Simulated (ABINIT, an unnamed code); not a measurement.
# Quasiparticle gap of Be3N2 (P6_3/mmc) in ABINIT, part 3 of 3

How does a plane-wave GW calculation on Be3N2 (P6_3/mmc) run from the first input to the gap?

ABINIT 10.8.3; PBEsol and many-body steps on it, plane waves. Known limits of the many-body steps: not at the basis limit; coarse k mesh.

So far. Step 3 (Bands along the symmetry lines): The gap is 3.248 eV, −0.163 eV from the run before at this level. Step 4 (Empty states on the mesh, 3×3×1 mesh, 247 bands): On this mesh the gap is 4.575 eV. The earlier step found 3.410 eV, so this mesh misses an edge.

## 5. Screening, 3×3×1 mesh, 225 bands, screening to 217.7 eV

The RPA dielectric matrix is built and inverted for each q.

This step: RPA screening on PBEsol, plane waves, norm-conserving pseudopotentials.

Input file run.abi:

```
acell 3*1.0 Angstrom
rprim 
  2.841679226310 0.000000000023 0.000000000000
  -1.420839613175 2.460966399380 0.000000000000
  0.000000000000 0.000000000000 9.746841010000
ntypat 2
znucl 4 7
natom 10
typat 1 1 1 1 1 1 2 2 2 2
xred 
  0.333333333333 0.666666666667 0.078485970000
  0.666666666667 0.333333333333 0.578485970000
  0.666666666667 0.333333333333 0.921514030000
  0.333333333333 0.666666666667 0.421514030000
  0.000000000000 0.000000000000 0.250000000000
  0.000000000000 0.000000000000 0.750000000000
  0.000000000000 0.000000000000 0.000000000000
  0.000000000000 0.000000000000 0.500000000000
  0.333333333333 0.666666666667 0.250000000000
  0.666666666667 0.333333333333 0.750000000000
pp_dirpath "pseudos"
pseudos "Be.upf, N.upf"
ecut 38
ngkpt 3 3 1
nshiftk 1
shiftk 0 0 0
kptopt 1
chksymbreak 0
istwfk *1
occopt 1
irdwfk 1
optdriver 3
nband 225
ecuteps 8
inclvkb 2
awtr 1
symchi 1
indata_prefix "in"
outdata_prefix "out"
tmpdata_prefix "tmp"
```

Launch:

```console
$ OMP_NUM_THREADS=1 mpirun -n 4 abinit run.abi > log
```

Numbers of over 12 decimals in the logs are rounded to 6 here.

What it wrote:

```text
.Version 10.8.3 of ABINIT. v10.8.2 released Aug 2026.

 Symmetries : space group P6_3/m m c (#194); Bravais hP (primitive hexag.)
[... echo of the input left out ...]
== DATASET  1 ==================================================================
-   mpi_nproc: 4, omp_nthreads: 1 (-1 if OMP is not activated)

--- !DatasetInfo
iteration_state: {dtset: 1, }
dimensions: {natom: 10, nkpt: 3, mband: 225, nsppol: 1, nspinor: 1, nspden: 1, mpw: 5169, }
cutoff_energies: {ecut:  38.0, pawecutdg:  -1.0, }
electrons: {nelect:   4.40000000E+01, charge:   0.00000000E+00, occopt:   1.00000000E+00, tsmear:   1.00000000E-02, }

 SCREENING: Calculation of the susceptibility and dielectric matrices

 Based on a program developped by R.W. Godby, V. Olevano, G. Onida, and L. Reining.
 Incorporated in ABINIT by V. Olevano, G.-M. Rignanese, and M. Torrent.
.Using double precision arithmetic ; gwpc =  8

[... cell and pseudopotentials left out ...]
--------------------------------------------------------------------------------

 ==== K-mesh for the wavefunctions ====
 Number of points in the irreducible wedge :     3
[... list of points left out ...]
 Together with 24 symmetry operations and time-reversal symmetry
 yields     9 points in the full Brillouin Zone.

 ==== Q-mesh for the screening function ====
 Number of points in the irreducible wedge :     3
[... list of points left out ...]
 Together with 24 symmetry operations and time-reversal symmetry
 yields     9 points in the full Brillouin Zone.

 setmesh: FFT mesh size selected  =    24x   24x   80
          total number of points  =        46080

 vcoul_init : cutoff-mode = AUXILIARY_FUNCTION
 q-points for optical limit:   1
     1)      0.000010    0.000020    0.000030

- screening: taking advantage of time-reversal symmetry
- Maximum band index for partially occupied states nbvw = 22
- Remaining bands to be divided among processors   nbcw = 203
- Number of bands treated by each node ~50

 Number of electrons calculated from density =   44.0000; Expected =   44.0000
 average of density, n =  0.095656
 r_s =    1.3564
 omega_plasma =   29.8340 [eV]

 calculating chi0 at frequencies [eV] :
  1    0.000000E+00    0.000000E+00
  2    0.000000E+00    2.983399E+01

--------------------------------------------------------------------------------
  q-point number  1        q = ( 0.000000, 0.000000, 0.000000) [r.l.u.]
--------------------------------------------------------------------------------
[... chi0 elements left out ...]
 For q-point:  0.000010 0.000020 0.000030
  dielectric constant =   5.1088
  dielectric constant without local fields =   5.5606

  Average fulfillment of the sum rule on Im[epsilon] for q-point    1 :     84.88  [%]
[... wings left out ...]
  q-point number  2        q = ( 0.333333, 0.000000, 0.000000) [r.l.u.]
--------------------------------------------------------------------------------
[... chi0 elements left out ...]
  Average fulfillment of the sum rule on Im[epsilon] for q-point    2 :     82.99  [%]

 [... 1 further q-points ...]
```

This step gave:

- ε∞ with local fields, on this mesh, along the program's q direction: 5.109
- the same without local fields: 5.561
- plasma frequency: 29.83 eV
- plane waves in the screening matrix: 509

Local fields lower ε∞ by 8 %. On a Γ-centred mesh this coarse the value itself is usually too large, while a short band sum pulls it down.

## 6. Self-energy, 3×3×1 mesh, 225 bands, screening to 217.7 eV

The self-energy is evaluated for the states that the input lists, and the levels follow from it, in one-shot runs by the linearised quasiparticle equation.

This step: G0W0 on PBEsol, plane waves, norm-conserving pseudopotentials.

run.abi: that of step 5 with these lines changed.

```diff
@@ -31,8 +31,17 @@
 irdwfk 1
-optdriver 3
+optdriver 4
 nband 225
+gwcalctyp 0
+ecutsigx 38
+symsigma 1
+nkptgw 2
+kptgw 
+  0.0000000000 0.0000000000 0.0000000000
+  0.3333333333 0.0000000000 0.0000000000
+bdgw 
+  21 24
+  21 24
 ecuteps 8
-inclvkb 2
-awtr 1
-symchi 1
+irdscr 1
+ppmodel 1
 indata_prefix "in"
```

What it wrote:

```text
.Version 10.8.3 of ABINIT. v10.8.2 released Aug 2026.

 Symmetries : space group P6_3/m m c (#194); Bravais hP (primitive hexag.)
[... echo of the input left out ...]
== DATASET  1 ==================================================================
-   mpi_nproc: 4, omp_nthreads: 1 (-1 if OMP is not activated)

--- !DatasetInfo
iteration_state: {dtset: 1, }
dimensions: {natom: 10, nkpt: 3, mband: 225, nsppol: 1, nspinor: 1, nspden: 1, mpw: 5169, }
cutoff_energies: {ecut:  38.0, pawecutdg:  -1.0, }
electrons: {nelect:   4.40000000E+01, charge:   0.00000000E+00, occopt:   1.00000000E+00, tsmear:   1.00000000E-02, }

 SIGMA: Calculation of the GW corrections

 Based on a program developped by R.W. Godby, V. Olevano, G. Onida, and L. Reining.
 Incorporated in ABINIT by V. Olevano, G.-M. Rignanese, and M. Torrent.
.Using double precision arithmetic ; gwpc =  8

[... cell and pseudopotentials left out ...]
--------------------------------------------------------------------------------

 ==== K-mesh for the wavefunctions ====
 Number of points in the irreducible wedge :     3
[... list of points left out ...]
 Together with 24 symmetry operations and time-reversal symmetry
 yields     9 points in the full Brillouin Zone.

 ==== Q-mesh for screening function ====
 Number of points in the irreducible wedge :     3
[... list of points left out ...]
 Together with 24 symmetry operations and time-reversal symmetry
 yields     9 points in the full Brillouin Zone.

 vcoul_init : cutoff-mode = AUXILIARY_FUNCTION
 q-points for optical limit:   1
     1)      0.000010    0.000020    0.000030
 setmesh: FFT mesh size selected  =    25x   25x  108
          total number of points  =        67500

 Number of electrons calculated from density =   44.0000; Expected =   44.0000
 average of density, n =  0.095656
 r_s =    1.3564
 omega_plasma =   29.8340 [eV]

 === KS Band Gaps ===
  >>>> For spin  1
   Minimum direct gap =   5.6488 [eV], located at k-point      :   0.3333  0.0000  0.0000
   Fundamental gap    =   4.5748 [eV], Top of valence bands at :   0.0000  0.0000  0.0000
                                       Bottom of conduction at :   0.3333  0.0000  0.0000
 SIGMA fundamental parameters:
 PLASMON POLE MODEL  1
 number of plane-waves for SigmaX                 5169
 number of plane-waves for SigmaC and W            509
 number of plane-waves for wavefunctions          5169
 number of bands                                   225
 number of independent spin polarizations            1
 number of spinorial components                      1
 number of k-points in IBZ                           3
 number of q-points in IBZ                           3
 number of symmetry operations                      24
 number of k-points in BZ                            9
 number of q-points in BZ                            9
 number of frequencies for dSigma/dE                 9
 frequency step for dSigma/dE [eV]                0.25
 number of omega for Sigma on real axis              0
 max omega for Sigma on real axis  [eV]           0.00
 zcut for avoiding poles [eV]                     0.10

 EPSILON^-1 parameters (SCR file):
 dimension of the eps^-1 matrix on file            509
 dimension of the eps^-1 matrix used               509
 number of plane-waves for wavefunctions          5169
 number of bands                                   225
 number of q-points in IBZ                           3
 number of frequencies                               2
 number of real frequencies                          1
 number of imag frequencies                          1

 matrix elements of self-energy operator (all in [eV])

 Perturbative Calculation

--- !SelfEnergy_ee
iteration_state: {dtset: 1, }
kpoint     : [   0.000,    0.000,    0.000, ]
spin       : 1
KS_gap     :    6.089
QP_gap     :    7.722
Delta_QP_KS:    1.633
data: !SigmaeeData |
     Band     E0 <VxcDFT>   SigX SigC(E0)      Z dSigC/dE  Sig(E)    E-E0       E
       21   5.713 -17.596 -21.913   3.310   0.803  -0.245 -18.405  -0.809   4.905
       22   5.713 -17.596 -21.913   3.310   0.803  -0.245 -18.405  -0.809   4.905
       23  11.803 -13.756  -7.988  -4.762   0.819  -0.220 -12.932   0.824  12.627
       24  12.792 -14.083  -7.729  -5.118   0.816  -0.226 -13.075   1.008  13.800

--- !SelfEnergy_ee
iteration_state: {dtset: 1, }
kpoint     : [   0.333,    0.000,    0.000, ]
spin       : 1
KS_gap     :    5.649
QP_gap     :    7.342
Delta_QP_KS:    1.693
data: !SigmaeeData |
     Band     E0 <VxcDFT>   SigX SigC(E0)      Z dSigC/dE  Sig(E)    E-E0       E
       21   4.383 -16.476 -20.583   3.095   0.803  -0.245 -17.289  -0.813   3.570
       22   4.639 -16.964 -21.515   3.427   0.802  -0.246 -17.866  -0.902   3.737
       23  10.288 -11.928  -6.601  -4.380   0.835  -0.197 -11.137   0.791  11.079
       24  11.621 -12.067  -6.489  -4.550   0.834  -0.199 -11.210   0.857  12.479

== END DATASET(S) ==============================================================
================================================================================

 -outvars: echo values of variables after computation  --------
           etotal      0.0000000000E+00
            nband         225
             nkpt           3
          spgroup         194
 [... the other variables as echoed above ...]

 Calculation completed.
```

This step gave:

```
G0W0 gap on the points computed              : 6.174 eV
starting gap on the mesh                     : 4.575 eV
k of the valence top                         : 0, 0, 0
k of the conduction bottom                   : 0.3333, 0, 0
Z at the valence top                         : 0.803
Z at the conduction bottom                   : 0.835
least direct G0W0 gap on the computed points : 7.342 eV
```

The gap on the mesh goes from 4.58 eV to 6.17 eV, a correction of +1.60 eV. The start differs from the 3.41 eV found before because the two sample other k points.

Limits: finite bands, cutoff and mesh; coarse k mesh. v1 is the top filled band, c1 the lowest empty one. The levels before and after the correction (eV, zero at the valence-band top of each column):

|  | conduction bottom | valence top |
| --- | --- | --- |
| Kohn-Sham | 4.58 | 0.00 |
| G0W0 | 6.17 | 0.00 |

```csv
,level,energy (eV)
Kohn-Sham,Γ v2-v1,0.000
Kohn-Sham,Γ c1,6.089
Kohn-Sham,Γ c2,7.079
Kohn-Sham,(0.333 0 0) v2,-1.330
Kohn-Sham,(0.333 0 0) v1,-1.074
Kohn-Sham,(0.333 0 0) c1,4.575
Kohn-Sham,(0.333 0 0) c2,5.908
G0W0,Γ v2-v1,0.000
G0W0,Γ c1,7.722
G0W0,Γ c2,8.895
G0W0,(0.333 0 0) v2,-1.335
G0W0,(0.333 0 0) v1,-1.168
G0W0,(0.333 0 0) c1,6.174
G0W0,(0.333 0 0) c2,7.574
```

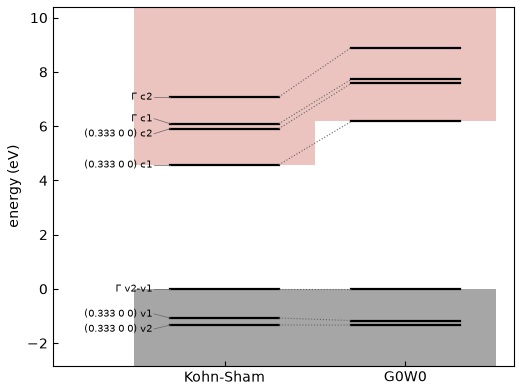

Levels before and after the correction. Shaded: valence and conduction bands.

## 8. Results

```json
{
  "PBEsol gap": "3.25 eV, indirect",
  "G0W0 gap on the mesh": "6.17 eV",
  "G0W0 gap over the zone (rigid shift)": "4.85 eV",
  "GW settings": "3×3×1 mesh, 225 bands, screening to 217.7 eV, Godby-Needs plasmon pole",
  "known limits": "not at the basis limit; coarse k mesh"
}
```

In words: G0W0 moves the gap on the mesh from 4.58 eV to 6.17 eV (+1.60 eV), with Z of 0.80 and 0.83 at the edges. The mesh misses the band edges by 1.33 eV in all; a rigid shift gives 4.85 eV for the zone. Local fields lower the RPA ε∞ on this mesh from 5.56 to 5.11; a Γ-centred mesh this coarse tends to raise both, most where the direct gap is narrow, while a short band sum lowers them. Only 2 of the mesh's irreducible points were corrected, so a valley elsewhere could overtake. The dearest step here is «empty states on the mesh». Bands and cutoff are finite, so the gap is not at the basis limit. The miss can reach some tenths of an eV and take either sign; the mesh is an error of its own. In the G0W0 run levels were corrected at 2 k points alone, so a gap called «on the mesh» is the least over those, and an edge elsewhere would be missed. A denser mesh or path gives a starting gap of 3.25 eV: the GW mesh misses a band edge, so its gaps are not the fundamental one. The 3×3×1 mesh is coarse for this cell, which bears on the long-range parts of exchange and screening.

[Paths, hosts, dates, memory and timing lines, banners, echoed tables and standing remarks are left out of the program output.]

[Logs are printed without paths, hosts, clocks, repeated set-up lines and the standing remarks that a program may print on its own settings, such as how far it seeks lower states.]

[Runs of the session that timed out or met a known fault of the program may be left out.]

[Hosts, paths, dates, database ids (printed as entryN), source tags and the programs' standing remarks are cut or masked in the printed files.]

[G0W0 gaps are taken among the corrected bands and points alone; a level outside them can change the order at an edge.]

[Where the unnamed code stands beside ABINIT at settings called matched, ABINIT's density can come from a denser mesh and the files from another edition; pairs whose starting gaps differed by over 0.03 eV were left out, so agreement reads better than it is.]
